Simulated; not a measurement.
# AgCrO₂: constrained or rigid moments?

AgCrO₂, trigonal, space group R3̄m (No. 166), with a = 2.985 Å and c = 18.510 Å. Both sets of couplings belong to the same antiferromagnetic state, computed with PBEsol+U (a plane-wave cutoff of 420 eV and 5 × 10 × 10 k-points for the magnetic cell of 8 atoms), with U = 3.5 eV on Cr d. One comes from small turns of the moments, whose directions were held while everything else could respond; the other from the magnetic force theorem: the moments turn rigidly by small angles and nothing else responds. Energies follow E = −Σ J(ij) e(i)·e(j) with each pair counted twice, so J > 0 favours parallel moments.

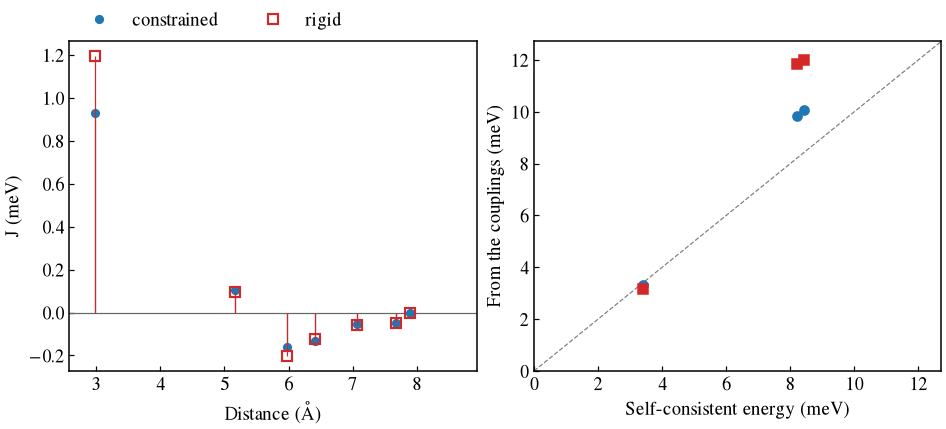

At 2.98 Å, where coupling is strongest, J is 0.93 meV with constrained and 1.19 meV with rigid moments. The second plot sets the energies of three other collinear orders, as the couplings predict them, against self-consistent runs (all per magnetic atom and from this state). The constrained set is off by 1.66 meV at most, the rigid one by 3.63 meV, and the constrained set is closer for every order. Rigid moments are the cheaper approximation; they can miss the size of a coupling and at times its sign. Whether the real crystal orders in this way isn't compared here.

Measured cost of the runs behind these results (PBEsol+U, spin-polarised, CrAgO2, cutoff 420 eV), all on 4 threads of Arm Neoverse V1, shared host:

| run | atoms | k-mesh | runs | wall time |
| --- | --- | --- | --- | --- |
| SCF | 4 | 10×10×10 | 1 | 7.1 s |
| SCF | 8 | 10×10×5 | 1 | 21 s |
| SCF | 8 | 10×5×10 | 1 | 23 s |
| SCF, exchange couplings and bands, from a saved state | 8 | 5×10×10 | 2 | 2.9 to 18 min each |

Each time is that of one step. Some steps read the files of earlier runs, which need not all be listed here.
